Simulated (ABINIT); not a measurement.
# AlP (F-43m): bands and cutoff in G0W0 with ABINIT, part 2 of 2

What does each rung of G0W0 on AlP (F-43m) cost, and what does it buy?

ABINIT 10.8.3; PBE and many-body steps on it, plane waves. Known limits of the many-body steps: not at the basis limit.

So far. Step 3 (Screening, 6×6×6 mesh, 134 bands, screening to 149.7 eV): Local fields lower ε∞ by 13 %. Step 4 (134 bands, 149.7 eV): The gap on the mesh goes from 1.59 eV to 2.37 eV, a correction of +0.78 eV.

## Step 6: 210 bands, 203.5 eV

This step: G0W0 on PBE, plane waves, norm-conserving pseudopotentials.

Input file run.abi:

```
acell 3*1.0 Angstrom
rprim 
  -0.000000000000 2.736483713000 2.736483713000
  2.736483713000 -0.000000000000 2.736483713000
  2.736483713000 2.736483713000 -0.000000000000
ntypat 2
znucl 13 15
natom 2
typat 1 2
xred 
  0.000000000000 0.000000000000 0.000000000000
  0.750000000000 0.750000000000 0.750000000000
pp_dirpath "pseudos"
pseudos "Al.upf, P.upf"
ecut 18
ngkpt 6 6 6
nshiftk 1
shiftk 0 0 0
kptopt 1
chksymbreak 0
istwfk *1
occopt 1
irdwfk 1
optdriver 4
nband 210
gwcalctyp 0
ecutsigx 18
symsigma 1
nkptgw 3
kptgw 
  0.0000000000 0.0000000000 0.0000000000
  0.5000000000 0.5000000000 0.0000000000
  0.5000000000 0.0000000000 0.0000000000
bdgw 
  2 8
  3 6
  3 7
ecuteps 7.48
irdscr 1
ppmodel 1
indata_prefix "in"
outdata_prefix "out"
tmpdata_prefix "tmp"
```

Run with:

```bash
> OMP_NUM_THREADS=1 mpirun -n 4 abinit run.abi > log
```

Output:

```text
.Version 10.8.3 of ABINIT. v10.8.2 released Aug 2026.

 Symmetries : space group F-4 3 m (#216); Bravais cF (face-center cubic)
[... echo of the input left out ...]
== DATASET  1 ==================================================================
-   mpi_nproc: 4, omp_nthreads: 1 (-1 if OMP is not activated)

--- !DatasetInfo
iteration_state: {dtset: 1, }
dimensions: {natom: 2, nkpt: 16, mband: 210, nsppol: 1, nspinor: 1, nspden: 1, mpw: 1018, }
cutoff_energies: {ecut:  18.0, pawecutdg:  -1.0, }
electrons: {nelect:   8.00000000E+00, charge:   0.00000000E+00, occopt:   1.00000000E+00, tsmear:   1.00000000E-02, }

 SIGMA: Calculation of the GW corrections

 Based on a program developped by R.W. Godby, V. Olevano, G. Onida, and L. Reining.
 Incorporated in ABINIT by V. Olevano, G.-M. Rignanese, and M. Torrent.
.Using double precision arithmetic ; gwpc =  8

[... cell and pseudopotentials left out ...]
--------------------------------------------------------------------------------

 ==== K-mesh for the wavefunctions ====
 Number of points in the irreducible wedge :    16
[... list of points left out ...]
 Together with 24 symmetry operations and time-reversal symmetry
 yields   216 points in the full Brillouin Zone.

 ==== Q-mesh for screening function ====
 Number of points in the irreducible wedge :    16
[... list of points left out ...]
 Together with 24 symmetry operations and time-reversal symmetry
 yields   216 points in the full Brillouin Zone.

 vcoul_init : cutoff-mode = AUXILIARY_FUNCTION
 q-points for optical limit:   1
     1)      0.000010    0.000020    0.000030
 setmesh: FFT mesh size selected  =    27x   27x   27
          total number of points  =        19683

 Number of electrons calculated from density =    8.0000; Expected =    8.0000
[...]
number of plane-waves for wavefunctions           965
 number of bands                                   210
 number of q-points in IBZ                          16
 number of frequencies                               2
 number of real frequencies                          1
 number of imag frequencies                          1

 matrix elements of self-energy operator (all in [eV])

 Perturbative Calculation

--- !SelfEnergy_ee
iteration_state: {dtset: 1, }
kpoint     : [   0.000,    0.000,    0.000, ]
spin       : 1
KS_gap     :    3.223
QP_gap     :    4.131
Delta_QP_KS:    0.908
data: !SigmaeeData |
     Band     E0 <VxcDFT>   SigX SigC(E0)      Z dSigC/dE  Sig(E)    E-E0       E
        2   3.774 -11.875 -14.037   1.105   0.764  -0.309 -12.682  -0.808   2.967
        3   3.774 -11.875 -14.037   1.105   0.764  -0.309 -12.682  -0.808   2.967
        4   3.774 -11.875 -14.037   1.105   0.764  -0.309 -12.682  -0.808   2.967
[...]
--- !SelfEnergy_ee
iteration_state: {dtset: 1, }
kpoint     : [   0.500,    0.500,    0.000, ]
spin       : 1
KS_gap     :    3.678
QP_gap     :    4.590
Delta_QP_KS:    0.912
data: !SigmaeeData |
     Band     E0 <VxcDFT>   SigX SigC(E0)      Z dSigC/dE  Sig(E)    E-E0       E
[...]
--- !SelfEnergy_ee
iteration_state: {dtset: 1, }
kpoint     : [   0.500,    0.000,    0.000, ]
spin       : 1
KS_gap     :    3.542
QP_gap     :    4.513
Delta_QP_KS:    0.971
data: !SigmaeeData |
     Band     E0 <VxcDFT>   SigX SigC(E0)      Z dSigC/dE  Sig(E)    E-E0       E
[...]
6   8.586  -9.208  -4.566  -4.395   0.778  -0.285  -9.016   0.192   8.778
        7   8.586  -9.208  -4.566  -4.395   0.778  -0.285  -9.016   0.192   8.778

== END DATASET(S) ==============================================================
================================================================================

 -outvars: echo values of variables after computation  --------
           etotal      0.0000000000E+00
            nband         210
             nkpt          16
          spgroup         216
 [... the other variables as echoed above ...]

 Calculation completed.
```

The job ended after 65 s (4 MPI ranks of Arm Neoverse V2, shared host; peak memory 1.4 GiB; 4.3 min of CPU time).

This step gave:

```
G0W0 gap on the points computed              : 2.406 eV
starting gap on the mesh                     : 1.587 eV
k of the valence top                         : 0, 0, 0
k of the conduction bottom                   : 0.5, 0.5, 0
Z at the valence top                         : 0.764
Z at the conduction bottom                   : 0.793
least direct G0W0 gap on the computed points : 4.131 eV
```

Against G0W0 in ABINIT (6×6×6 mesh, 134 bands, screening to 149.7 eV, Godby-Needs plasmon pole), the gap moves by +0.037 eV.

## Step 7: Screening, 6×6×6 mesh, 318 bands, screening to 269.4 eV

This step: RPA screening on PBE, plane waves, norm-conserving pseudopotentials.

Changes to run.abi since step 6:

```diff
@@ -23,19 +23,8 @@
 irdwfk 1
-optdriver 4
-nband 210
-gwcalctyp 0
-ecutsigx 18
-symsigma 1
-nkptgw 3
-kptgw 
-  0.0000000000 0.0000000000 0.0000000000
-  0.5000000000 0.5000000000 0.0000000000
-  0.5000000000 0.0000000000 0.0000000000
-bdgw 
-  2 8
-  3 6
-  3 7
-ecuteps 7.48
-irdscr 1
-ppmodel 1
+optdriver 3
+nband 318
+ecuteps 9.9
+inclvkb 2
+awtr 1
+symchi 1
 indata_prefix "in"
```

Output:

```text
.Version 10.8.3 of ABINIT. v10.8.2 released Aug 2026.

 Symmetries : space group F-4 3 m (#216); Bravais cF (face-center cubic)
[... echo of the input left out ...]
== DATASET  1 ==================================================================
-   mpi_nproc: 4, omp_nthreads: 1 (-1 if OMP is not activated)

--- !DatasetInfo
iteration_state: {dtset: 1, }
dimensions: {natom: 2, nkpt: 16, mband: 318, nsppol: 1, nspinor: 1, nspden: 1, mpw: 1018, }
cutoff_energies: {ecut:  18.0, pawecutdg:  -1.0, }
[...]
--------------------------------------------------------------------------------
[... chi0 elements left out ...]
 For q-point:  0.000010 0.000020 0.000030
  dielectric constant =   8.3297
  dielectric constant without local fields =   9.5865

  Average fulfillment of the sum rule on Im[epsilon] for q-point    1 :     94.88  [%]
[... wings left out ...]
  q-point number  2        q = ( 0.166667, 0.000000, 0.000000) [r.l.u.]
--------------------------------------------------------------------------------
[... chi0 elements left out ...]
  Average fulfillment of the sum rule on Im[epsilon] for q-point    2 :     95.13  [%]

 [... 14 further q-points ...]
```

The job ended after 3.2 min (4 MPI ranks; peak memory 2 GiB).

This step gave:

```yaml
eps_infinity_with_local_fields_on_this_mesh_along_the_program_s_q_direction: 8.330
the_same_without_local_fields: 9.586
plasma_frequency: 16.41 eV
plane_waves_in_the_screening_matrix: 411
```

## Step 8: 318 bands, 269.4 eV

This step: G0W0 on PBE, plane waves, norm-conserving pseudopotentials.

Changes to run.abi since step 7:

```diff
@@ -23,8 +23,19 @@
 irdwfk 1
-optdriver 3
+optdriver 4
 nband 318
+gwcalctyp 0
+ecutsigx 18
+symsigma 1
+nkptgw 3
+kptgw 
+  0.0000000000 0.0000000000 0.0000000000
+  0.5000000000 0.5000000000 0.0000000000
+  0.5000000000 0.0000000000 0.0000000000
+bdgw 
+  2 8
+  3 6
+  3 7
 ecuteps 9.9
-inclvkb 2
-awtr 1
-symchi 1
+irdscr 1
+ppmodel 1
 indata_prefix "in"
```

Output:

```text
.Version 10.8.3 of ABINIT. v10.8.2 released Aug 2026.

 Symmetries : space group F-4 3 m (#216); Bravais cF (face-center cubic)
[... echo of the input left out ...]
== DATASET  1 ==================================================================
-   mpi_nproc: 4, omp_nthreads: 1 (-1 if OMP is not activated)

--- !DatasetInfo
iteration_state: {dtset: 1, }
dimensions: {natom: 2, nkpt: 16, mband: 318, nsppol: 1, nspinor: 1, nspden: 1, mpw: 1018, }
cutoff_energies: {ecut:  18.0, pawecutdg:  -1.0, }
[...]
Band     E0 <VxcDFT>   SigX SigC(E0)      Z dSigC/dE  Sig(E)    E-E0       E
[...]
6   8.586  -9.208  -4.566  -4.420   0.778  -0.285  -9.035   0.173   8.759
        7   8.586  -9.208  -4.566  -4.420   0.778  -0.285  -9.035   0.173   8.759

== END DATASET(S) ==============================================================
================================================================================

 -outvars: echo values of variables after computation  --------
           etotal      0.0000000000E+00
            nband         318
             nkpt          16
          spgroup         216
 [... the other variables as echoed above ...]

 Calculation completed.
```

The job ended after 3.3 min (4 MPI ranks; peak memory 2.2 GiB; 13 min of CPU time).

Numbers from this step:

```yaml
g0w0_gap_on_the_points_computed: 2.424 eV
starting_gap_on_the_mesh: 1.587 eV
k_of_the_valence_top: 0, 0, 0
k_of_the_conduction_bottom: 0.5, 0.5, 0
least_direct_g0w0_gap_on_the_computed_points: 4.134 eV
```

Against G0W0 in ABINIT (6×6×6 mesh, 210 bands, screening to 203.5 eV, Godby-Needs plasmon pole), the gap moves by +0.018 eV.

## Step 9: Screening, 6×6×6 mesh, 487 bands, screening to 359.2 eV

This step: RPA screening on PBE, plane waves, norm-conserving pseudopotentials.

Changes to run.abi since step 8:

```diff
@@ -23,19 +23,8 @@
 irdwfk 1
-optdriver 4
-nband 318
-gwcalctyp 0
-ecutsigx 18
-symsigma 1
-nkptgw 3
-kptgw 
-  0.0000000000 0.0000000000 0.0000000000
-  0.5000000000 0.5000000000 0.0000000000
-  0.5000000000 0.0000000000 0.0000000000
-bdgw 
-  2 8
-  3 6
-  3 7
-ecuteps 9.9
-irdscr 1
-ppmodel 1
+optdriver 3
+nband 487
+ecuteps 13.2
+inclvkb 2
+awtr 1
+symchi 1
 indata_prefix "in"
```

Output:

```text
.Version 10.8.3 of ABINIT. v10.8.2 released Aug 2026.

 Symmetries : space group F-4 3 m (#216); Bravais cF (face-center cubic)
[... echo of the input left out ...]
== DATASET  1 ==================================================================
-   mpi_nproc: 4, omp_nthreads: 1 (-1 if OMP is not activated)

--- !DatasetInfo
iteration_state: {dtset: 1, }
dimensions: {natom: 2, nkpt: 16, mband: 487, nsppol: 1, nspinor: 1, nspden: 1, mpw: 1018, }
cutoff_energies: {ecut:  18.0, pawecutdg:  -1.0, }
[...]
--------------------------------------------------------------------------------
[... chi0 elements left out ...]
 For q-point:  0.000010 0.000020 0.000030
  dielectric constant =   8.3297
  dielectric constant without local fields =   9.5865

  Average fulfillment of the sum rule on Im[epsilon] for q-point    1 :     95.48  [%]
[... wings left out ...]
  q-point number  2        q = ( 0.166667, 0.000000, 0.000000) [r.l.u.]
--------------------------------------------------------------------------------
[... chi0 elements left out ...]
  Average fulfillment of the sum rule on Im[epsilon] for q-point    2 :     95.34  [%]

 [... 14 further q-points ...]
```

Elapsed: 9.8 min, on 4 MPI ranks; peak memory 3.1 GiB.

This step gave:

```
ε∞ with local fields, on this mesh, along the program's q direction : 8.330
the same without local fields                                       : 9.586
plasma frequency                                                    : 16.41 eV
plane waves in the screening matrix                                 : 609
```

## Step 10: 487 bands, 359.2 eV

This step: G0W0 on PBE, plane waves, norm-conserving pseudopotentials.

Changes to run.abi since step 9:

```diff
@@ -23,8 +23,19 @@
 irdwfk 1
-optdriver 3
+optdriver 4
 nband 487
+gwcalctyp 0
+ecutsigx 18
+symsigma 1
+nkptgw 3
+kptgw 
+  0.0000000000 0.0000000000 0.0000000000
+  0.5000000000 0.5000000000 0.0000000000
+  0.5000000000 0.0000000000 0.0000000000
+bdgw 
+  2 8
+  3 6
+  3 7
 ecuteps 13.2
-inclvkb 2
-awtr 1
-symchi 1
+irdscr 1
+ppmodel 1
 indata_prefix "in"
```

Output:

```text
.Version 10.8.3 of ABINIT. v10.8.2 released Aug 2026.

 Symmetries : space group F-4 3 m (#216); Bravais cF (face-center cubic)
[... echo of the input left out ...]
== DATASET  1 ==================================================================
-   mpi_nproc: 4, omp_nthreads: 1 (-1 if OMP is not activated)

--- !DatasetInfo
iteration_state: {dtset: 1, }
dimensions: {natom: 2, nkpt: 16, mband: 487, nsppol: 1, nspinor: 1, nspden: 1, mpw: 1018, }
cutoff_energies: {ecut:  18.0, pawecutdg:  -1.0, }
[...]
Band     E0 <VxcDFT>   SigX SigC(E0)      Z dSigC/dE  Sig(E)    E-E0       E
[...]
6   8.586  -9.208  -4.566  -4.436   0.778  -0.285  -9.047   0.160   8.747
        7   8.586  -9.208  -4.566  -4.436   0.778  -0.285  -9.047   0.160   8.747

== END DATASET(S) ==============================================================
================================================================================

 -outvars: echo values of variables after computation  --------
           etotal      0.0000000000E+00
            nband         487
             nkpt          16
          spgroup         216
 [... the other variables as echoed above ...]

 Calculation completed.
```

Wall time 11 min (4 MPI ranks); peak memory 3.7 GiB; 44 min of CPU time.

This step gave:

- G0W0 gap on the points computed: 2.436 eV
- starting gap on the mesh: 1.587 eV
- k of the valence top: 0, 0, 0
- k of the conduction bottom: 0.5, 0.5, 0
- least direct G0W0 gap on the computed points: 4.137 eV

Against G0W0 in ABINIT (6×6×6 mesh, 318 bands, screening to 269.4 eV, Godby-Needs plasmon pole), the gap moves by +0.012 eV.

## Step 11: Screening, 6×6×6 mesh, 720 bands, screening to 466.9 eV

This step: RPA screening on PBE, plane waves, norm-conserving pseudopotentials.

Changes to run.abi since step 10:

```diff
@@ -23,19 +23,8 @@
 irdwfk 1
-optdriver 4
-nband 487
-gwcalctyp 0
-ecutsigx 18
-symsigma 1
-nkptgw 3
-kptgw 
-  0.0000000000 0.0000000000 0.0000000000
-  0.5000000000 0.5000000000 0.0000000000
-  0.5000000000 0.0000000000 0.0000000000
-bdgw 
-  2 8
-  3 6
-  3 7
-ecuteps 13.2
-irdscr 1
-ppmodel 1
+optdriver 3
+nband 720
+ecuteps 17.16
+inclvkb 2
+awtr 1
+symchi 1
 indata_prefix "in"
```

Output:

```text
.Version 10.8.3 of ABINIT. v10.8.2 released Aug 2026.

 Symmetries : space group F-4 3 m (#216); Bravais cF (face-center cubic)
[... echo of the input left out ...]
== DATASET  1 ==================================================================
-   mpi_nproc: 4, omp_nthreads: 1 (-1 if OMP is not activated)

--- !DatasetInfo
iteration_state: {dtset: 1, }
dimensions: {natom: 2, nkpt: 16, mband: 720, nsppol: 1, nspinor: 1, nspden: 1, mpw: 1018, }
cutoff_energies: {ecut:  18.0, pawecutdg:  -1.0, }
[...]
--------------------------------------------------------------------------------
[... chi0 elements left out ...]
 For q-point:  0.000010 0.000020 0.000030
  dielectric constant =   8.3296
  dielectric constant without local fields =   9.5865

  Average fulfillment of the sum rule on Im[epsilon] for q-point    1 :     95.72  [%]
[... wings left out ...]
  q-point number  2        q = ( 0.166667, 0.000000, 0.000000) [r.l.u.]
--------------------------------------------------------------------------------
[... chi0 elements left out ...]
  Average fulfillment of the sum rule on Im[epsilon] for q-point    2 :     95.41  [%]

 [... 14 further q-points ...]
```

Elapsed: 31 min, on 4 MPI ranks; peak memory 5.8 GiB; 2.1 h of CPU time.

This step gave:

```yaml
eps_infinity_with_local_fields_on_this_mesh_along_the_program_s_q_direction: 8.330
the_same_without_local_fields: 9.586
plasma_frequency: 16.41 eV
plane_waves_in_the_screening_matrix: 941
```

## Step 12: 720 bands, 466.9 eV

This step: G0W0 on PBE, plane waves, norm-conserving pseudopotentials.

Changes to run.abi since step 11:

```diff
@@ -23,8 +23,19 @@
 irdwfk 1
-optdriver 3
+optdriver 4
 nband 720
+gwcalctyp 0
+ecutsigx 18
+symsigma 1
+nkptgw 3
+kptgw 
+  0.0000000000 0.0000000000 0.0000000000
+  0.5000000000 0.5000000000 0.0000000000
+  0.5000000000 0.0000000000 0.0000000000
+bdgw 
+  2 8
+  3 6
+  3 7
 ecuteps 17.16
-inclvkb 2
-awtr 1
-symchi 1
+irdscr 1
+ppmodel 1
 indata_prefix "in"
```

Output:

```text
.Version 10.8.3 of ABINIT. v10.8.2 released Aug 2026.

 Symmetries : space group F-4 3 m (#216); Bravais cF (face-center cubic)
[... echo of the input left out ...]
== DATASET  1 ==================================================================
-   mpi_nproc: 4, omp_nthreads: 1 (-1 if OMP is not activated)

--- !DatasetInfo
iteration_state: {dtset: 1, }
dimensions: {natom: 2, nkpt: 16, mband: 720, nsppol: 1, nspinor: 1, nspden: 1, mpw: 1018, }
cutoff_energies: {ecut:  18.0, pawecutdg:  -1.0, }
[...]
Band     E0 <VxcDFT>   SigX SigC(E0)      Z dSigC/dE  Sig(E)    E-E0       E
[...]
6   8.586  -9.208  -4.566  -4.445   0.778  -0.285  -9.055   0.153   8.740
        7   8.586  -9.208  -4.566  -4.445   0.778  -0.285  -9.055   0.153   8.740

== END DATASET(S) ==============================================================
================================================================================

 -outvars: echo values of variables after computation  --------
           etotal      0.0000000000E+00
            nband         720
             nkpt          16
          spgroup         216
 [... the other variables as echoed above ...]

 Calculation completed.
```

It took 39 min on 4 MPI ranks; peak memory 7.4 GiB.

This step gave:

```yaml
g0w0_gap_on_the_points_computed: 2.443 eV
starting_gap_on_the_mesh: 1.587 eV
k_of_the_valence_top: 0, 0, 0
k_of_the_conduction_bottom: 0.5, 0.5, 0
least_direct_g0w0_gap_on_the_computed_points: 4.140 eV
```

Against G0W0 in ABINIT (6×6×6 mesh, 487 bands, screening to 359.2 eV, Godby-Needs plasmon pole), the gap moves by +0.007 eV.

## Step 13: Side by side

Times are wall times on 4 MPI ranks of Arm Neoverse V2, shared host, good to a factor of about two. A run's time includes the screening step that it read.

```
                run   mesh  bands  screening cutoff (eV)  DFT gap (eV)  gap on the mesh (eV)  direct (eV)  ε∞ used     time
134 bands, 149.7 eV  6×6×6    134                  149.7         1.587                 2.369        4.125     8.33     60 s
210 bands, 203.5 eV  6×6×6    210                  203.5         1.587                 2.406        4.131     8.33  2.6 min
318 bands, 269.4 eV  6×6×6    318                  269.4         1.587                 2.424        4.134     8.33  6.5 min
487 bands, 359.2 eV  6×6×6    487                  359.2         1.587                 2.436        4.137     8.33   21 min
720 bands, 466.9 eV  6×6×6    720                  466.9         1.587                 2.443        4.140     8.33   70 min
```

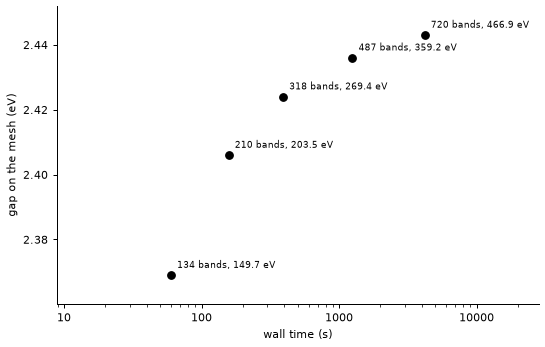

Result against wall time.

## Step 14: What came out

```
134 bands, 149.7 eV : 2.369 eV
210 bands, 203.5 eV : 2.406 eV
318 bands, 269.4 eV : 2.424 eV
487 bands, 359.2 eV : 2.436 eV
720 bands, 466.9 eV : 2.443 eV
known limits        : not at the basis limit
```

What this shows: From the first rung to the last the gap moves by +0.07 eV for 70 times the time. In the G0W0 runs levels were corrected at 3 k points alone, so a gap called «on the mesh» is the least over those, and an edge elsewhere would be missed.

[Paths, hosts, dates, memory and timing lines, banners, echoed tables and standing remarks are left out of the program output.]

[Logs are printed without paths, hosts, clocks, repeated set-up lines and the standing remarks that a program may print on its own settings, such as how far it seeks lower states.]

[Runs of the session that timed out or met a known fault of the program may be left out.]

[Hosts, paths, dates, database ids (printed as entryN), source tags and the programs' standing remarks are cut or masked in the printed files.]

[G0W0 gaps are taken among the corrected bands and points alone; a level outside them can change the order at an edge.]

[Where the unnamed code stands beside ABINIT at settings called matched, ABINIT's density can come from a denser mesh and the files from another edition; pairs whose starting gaps differed by over 0.03 eV were left out, so agreement reads better than it is.]
